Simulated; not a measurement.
## Single-point calculation of MnSe (part 1 of 2)

The run: single-point calculation of MnSe (F-43m, 4 atoms in the cell). Method and program: DFT, PBE, PAW with the program's default frozen-core files, scalar-relativistic, spin-polarised.

The structure derives from an entry of the Crystallography Open Database. It belongs to a series of runs on one base structure; here: moments start +-; exchange couplings and spin waves by the force theorem, PAW files. Figures and captions count atoms from 1; the log counts them from 0 in places.

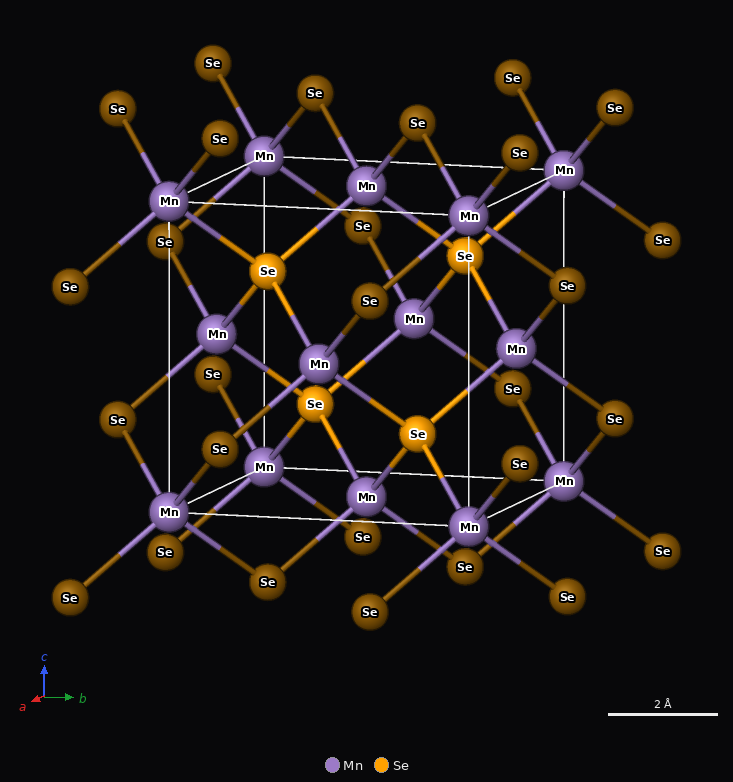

Fig. 1: The structure (ball-and-stick view of the cell 2 times as large as that of the calculation, set on its symmetry axes, seen slightly off an axis; neighbours outside the cell are drawn fainter). Near neighbours in the crystal (not all of them lie inside the picture): Mn has 4 Se at 2.52 Å; Se has 4 Mn at 2.52 Å.

The input:
```yaml
crystal:
  lattice:
    - [0.0, -2.91, 2.91]
    - [0.0, 2.91, 2.91]
    - [-5.82, 0.0, 0.0]
  atoms:
    - { symbol: Mn, position: [0.0, 0.0, 0.0], spin: 4.0 }
    - { symbol: Mn, position: [0.5, 0.5, 0.5], spin: -4.0 }
    - { symbol: Se, position: [0.0, 0.5, 0.75] }
    - { symbol: Se, position: [0.5, 0.0, 0.25] }
magnetization:
  spin_polarized: true
kpoints:
  mp_grid: { grid: [7, 7, 5] }
scf:
  occupations: { method: fermi_dirac, width: 0.05 }
  lower_state_search: "off"
hamiltonian:
  xc: pbe
  pseudopotentials: { kind: paw }
output:
  eigenvalues: false
  eigenstates:
    nscf_kmesh: { grid: [7, 7, 5] }
    top_band: c57
    exchange_couplings: { magnetic: [{ species: Mn }] }
  write_density: true
  write_potential: true
  elf: true
  volumetric_format: npy
```

Hardware: 2 threads of Arm Neoverse V2, 24 GiB of memory available, shared host.

Run as:
```bash
dft run input.yaml --threads 2 --pin off --max-ram 6144MiB --backend cpu --events-out ev --progress --plain --runs-dir out
```

Log:
```
settings of this run that can trade accuracy for cost: output.eigenvalues: false. Do not mix this run's numbers with those of runs without the same settings; the input reference describes each key
Engine: dft, aarch64-unknown-linux-gnu
Pseudopotentials: kind: paw
Pseudopotential: Mn, paw, valence charge 15, recommended cutoff 420 eV (normal), Mn.paw
Pseudopotential: Se, paw, valence charge 16, recommended cutoff 420 eV (normal), Se.paw
Functional definition: PBE
  parameter kappa = 0.804
  parameter beta = 0.06672455060314922
  exchange = pbe_x(kappa = kappa, mu = beta*pi^2/3)
  correlation = pbe_c(beta = beta)
Crystal: 4 atoms, lattice volume = 98.569 Å³
Basis set: ecut = 420 eV, 1923 PW (Γ)
Bands: 42, of which v1, the nominal top of the filled ones, is band 31 counted from 1 (30 counted from 0)
Symmetry: 8 space group operations
Space group: P-4m2 (ITA 115), of the structure as read, at distance tolerance 4.6e-5 Å
Magnetic group: BNS 115.290 (UNI 950), of the structure as read, at distance tolerance 4.6e-5 Å
k-points: 30 of 245 (time reversal used)
Non-local potential: Mn, projectors of the file, l = 0: 3, l = 1: 2, l = 2: 3, l = 3: 1
Non-local potential: Se, projectors of the file, l = 0: 2, l = 1: 2, l = 2: 3, l = 3: 1
PAW form: soft (Blöchl's): semilocal exchange-correlation on the pseudo side does not see the compensation charge
PAW one-centre angular grid: Mn, 590 points (default); XC on 64 Gauss nodes
PAW one-centre angular grid: Se, 590 points (default); XC on 64 Gauss nodes
Initial density: superposition of atomic densities (chi_scale 0.1, normalization cell, long waves kept (reshape's long-wave potential 0.00 eV rms))
Starting moments: Σ|m| = 8 μB on 2 of 4 sites
Starting magnetic order: antiferromagnet; a translation exchanges its spin sublattices: spin-degenerate at every k-point
Initial wavefunctions: pseudopotential atomic-orbital guess
Functional: x = pbe(κ = 0.804, μ = 0.2195149727645171), c = pbe(β = 0.06672455060314922)
SCF iter   1: F=—  HF=-18747.721539 eV  |F-HF|=—  |Δ(HF+E_count)|=         —  Δρ=1.92e-1 (↑1.92e-1 ↓1.92e-1)  dr2=1.32e2  dr2_m=7.07e0  M=0.000 μB ∫|m|=4.137 μB  β_m=0.30  ethr=3.10e-3  ⟨swp⟩=4.9  Hψ=4355  notcnv=0  defer=3
preconditioner: auto → Kerker (q_TF=auto, 2.525 Å⁻¹)  [metal: Δε(μ)=0.012 eV  Ē_g=8.447 eV  σ=0.050 eV  W_gap=0.06  n_scr=28 (ndim 8)  ℏωp=19.1 eV  f_vac=0.034  D(μ)=7.12/eV (n_scr^D=90)]
spin=Collinear: Kerker preconditioning applied to the charge; magnetization (m = ρ↑ − ρ↓) channel mixes plain (no charge-response kernel on spin).
SCF iter   2: F=—  HF=-18738.951676 eV  |F-HF|=—  |Δ(HF+E_count)|=    8.77e0  Δρ=5.02e-2 (↑5.02e-2 ↓5.02e-2)  dr2=5.06e0  dr2_m=2.08e-1  M=0.000 μB ∫|m|=8.762 μB  β_m=0.30  ethr=3.10e-3  ⟨swp⟩=4.0  Hψ=3218  notcnv=0  defer=107
Mixer restart at iter 2: flushing history
preconditioner: auto → Resta (q_TF=auto, 2.525 Å⁻¹)  ε∞=6.3  [insulator: Δε(μ)=0.997 eV  Ē_g=8.318 eV  σ=0.050 eV  W_gap=1.00  n_scr=28 (ndim 8)  ℏωp=19.1 eV  f_vac=0.025  D(μ)=0.00/eV (n_scr^D=0)  ε∞_Penn≈6.3]
spin=Collinear: Resta preconditioning applied to the charge; magnetization (m = ρ↑ − ρ↓) channel mixes plain (no charge-response kernel on spin).
spin-set hold released at iteration 2 (the charge has settled, or the pull on large starting moments outlasts its swing): the magnetisation degrees of freedom join the quasi-Newton model from the next iteration; the mixer history was flushed
SCF iter   3: F=—  HF=-18737.587977 eV  |F-HF|=—  |Δ(HF+E_count)|=    1.36e0  Δρ=2.34e-2 (↑2.34e-2 ↓2.34e-2)  dr2=5.26e-1  dr2_m=2.79e-1  M=0.000 μB ∫|m|=8.730 μB  β_m=0.36  ethr=3.10e-3  ⟨swp⟩=3.1  Hψ=2785  notcnv=0  defer=101
SCF iter   4: F=—  HF=-18737.561927 eV  |F-HF|=—  |Δ(HF+E_count)|=   2.60e-2  Δρ=1.52e-2 (↑1.52e-2 ↓1.52e-2)  dr2=2.14e-1  dr2_m=1.46e-1  M=0.000 μB ∫|m|=8.812 μB  β_m=0.68  ethr=8.48e-4  ⟨swp⟩=3.2  Hψ=2152  notcnv=0  defer=93
SCF iter   5: F=—  HF=-18737.624497 eV  |F-HF|=—  |Δ(HF+E_count)|=   6.26e-2  Δρ=2.18e-3 (↑2.18e-3 ↓2.18e-3)  dr2=1.91e-2  dr2_m=1.14e-3  M=0.000 μB ∫|m|=9.009 μB  β_m=0.83  ethr=3.45e-4  ⟨swp⟩=4.0  Hψ=2567  notcnv=0  defer=93
SCF iter   6: F=—  HF=-18737.625807 eV  |F-HF|=—  |Δ(HF+E_count)|=   1.31e-3  Δρ=1.15e-3 (↑1.15e-3 ↓1.15e-3)  dr2=4.18e-3  dr2_m=2.00e-4  M=0.000 μB ∫|m|=8.998 μB  β_m=0.92  ethr=3.08e-5  ⟨swp⟩=2.0  Hψ=1739  notcnv=0  defer=93
SCF iter   7: F=—  HF=-18737.626291 eV  |F-HF|=—  |Δ(HF+E_count)|=   4.84e-4  Δρ=2.67e-4 (↑2.67e-4 ↓2.67e-4)  dr2=4.71e-4  dr2_m=7.18e-7  M=0.000 μB ∫|m|=9.000 μB  β_m=0.96  ethr=6.74e-6  ⟨swp⟩=2.0  Hψ=1627  notcnv=0  defer=93
SCF iter   8: F=—  HF=-18737.626765 eV  |F-HF|=—  |Δ(HF+E_count)|=   4.74e-4  Δρ=6.67e-5 (↑6.67e-5 ↓6.67e-5)  dr2=2.33e-5  dr2_m=9.85e-7  M=0.000 μB ∫|m|=9.002 μB  β_m=0.81  ethr=7.59e-7  ⟨swp⟩=2.0  Hψ=1947  notcnv=0  defer=93
SCF iter   9: F=—  HF=-18737.626769 eV  |F-HF|=—  |Δ(HF+E_count)|=   4.05e-6  Δρ=3.19e-5 (↑3.19e-5 ↓3.19e-5)  dr2=2.65e-6  dr2_m=5.78e-8  M=0.000 μB ∫|m|=9.002 μB  β_m=0.90  ethr=3.75e-8  ⟨swp⟩=2.0  Hψ=2040  notcnv=0  defer=93
SCF iter  10: F=—  HF=-18737.626775 eV  |F-HF|=—  |Δ(HF+E_count)|=   5.95e-6  Δρ=6.40e-6 (↑6.40e-6 ↓6.40e-6)  dr2=1.28e-7  dr2_m=1.09e-9  M=0.000 μB ∫|m|=9.002 μB  β_m=0.95  ethr=4.27e-9  ⟨swp⟩=2.0  Hψ=1557  notcnv=0  defer=93
SCF iter  11: F=-18737.626775 eV  HF=-18737.626775 eV  |F-HF|=1.70e-8  |Δ(HF+E_count)|=   2.94e-7  Δρ=1.33e-6 (↑1.33e-6 ↓1.33e-6)  dr2=9.03e-9  dr2_m=3.65e-11  M=0.000 μB ∫|m|=9.002 μB  ethr=1.61e-10  ⟨swp⟩=9.2  Hψ=5013  notcnv=0
SCF 1 converged in 11 iterations: F = -18737.626775 eV  dr2 = 9.03e-9
  greatest PAW one-centre occupation: 1.003 electrons in one spin orbital (limit 2), on the Mn atom at site 1 (counted from 0), in its partial waves of l = 1
```

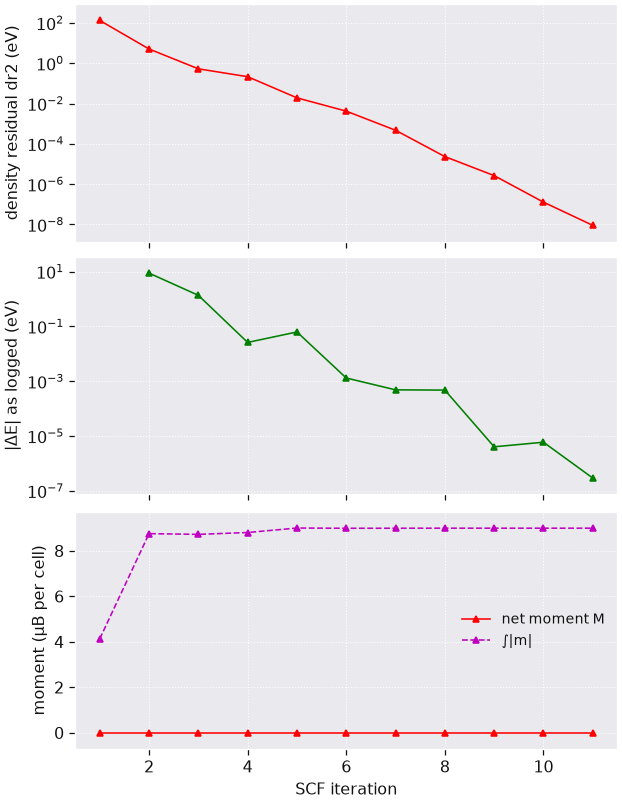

Fig. 2: Convergence of the self-consistent field: density residual dr2, size of the energy change and magnetic moment against the SCF iteration. The residual falls at every step. The net moment stays at 0.0 μB per cell.

```
NSCF: frozen V_eff on 30 k-points
Exchange couplings: 0 of 2 parts done
Exchange couplings: 1 of 2 parts done
Exchange couplings: 0 of 3 parts done
Exchange couplings: 1 of 3 parts done
Exchange couplings: 2 of 3 parts done
SCF converged after 11 iterations
Magnetization: 0.0000 μB (31.0000 up, 31.0000 down)
Absolute magnetization: 9.0064 μB (∫|ρ↑−ρ↓|, with the PAW one-centre terms)
Spin contamination: 4.6267 ħ² per cell (⟨S²⟩ above its minimum at these occupations)
Per-site moments (μB) at R_I (Å): [(4.032584883130201, 1.0395552440677456), (-4.032584883130201, 1.0395552440677456), (1.4769774299048258e-16, 1.0395552440677456), (-9.921072662525557e-17, 1.0395552440677456)]
Free energy (F): -18737.626775 eV
Harris-Foulkes:  -18737.626775 eV  (|F-HF|=1.70e-8)
Internal energy: -18737.626775 eV  (E = F + TS)
E sigma→0 (E₀):  -18737.626775 eV
Entropy (-TS):   -0.000000 eV (-0.000 meV/atom)
Fermi energy:    8.086054 eV
--- Per-component energies (eV) ---
  E_band       = -1468.537783
  E_kinetic    = 836.342104
  E_local      = -10263.551955  (includes V_loc(G=0)·N_el)
  E_nonlocal   = -689.129448
  E_hartree    = 4652.718884
  E_xc         = -430.223365
  E_vxc        = -479.828469  (∫ρ·V_xc dr)
  E_paw        = -6435.078658  (= ΣΔE_a)
  E_vpaw       = -177.803202  (= ΣTr[D̂ρ^β])
  E_aug_tail   = -0.001278  (compensation charges beyond the density's cutoff)
  E_ewald      = -6408.703058
  E_smearing   = -0.000000  (= −TS)
  E_closure    = 0.000000  (closes the sum)
  Σ components = -18737.626775   (vs F -18737.626775, Δ=0.00e0)
--- Band table (eV; the first three rows and the last of 60) ---
  k-point 0 ↑: bands = ["-73.5585", "-69.0766", "-42.3397", "-42.3009", "-42.3009", "-39.5757", "-39.5757", "-39.5722", "-39.5711", "-39.5672", "-39.5672", "-39.5655", "-39.5651", "-39.5646", "-39.5644", "-37.9167", "-37.9167", "-37.9113", "-5.6127", "-4.8389", "2.9438", "4.0174", "4.0174", "4.1629", "5.0405", "5.0405", "5.2885", "5.4350", "6.7198", "7.2873", "7.2873", "8.8954", "9.2064", "9.4702", "10.0181", "10.6176", "10.6176", "11.8046", "12.9892", "14.2235", "14.2235", "14.2724"]
  k-point 1 ↑: bands = ["-73.5585", "-69.0766", "-42.3397", "-42.3009", "-42.3009", "-39.5757", "-39.5757", "-39.5723", "-39.5710", "-39.5672", "-39.5672", "-39.5655", "-39.5651", "-39.5645", "-39.5644", "-37.9167", "-37.9167", "-37.9113", "-5.5457", "-4.9205", "3.0365", "4.0034", "4.0034", "4.0342", "5.0521", "5.0521", "5.2892", "5.4183", "6.6577", "7.3405", "7.3405", "9.0321", "9.2048", "9.4527", "10.4343", "10.4343", "10.5301", "11.7195", "13.0492", "13.9169", "14.6019", "14.6019"]
```

Timing: the run behind this (4 atoms in its input) took 3.6 min (wall time) on 2 threads of Arm Neoverse V2. The machine was shared, so the time is rough. The program was a development build.
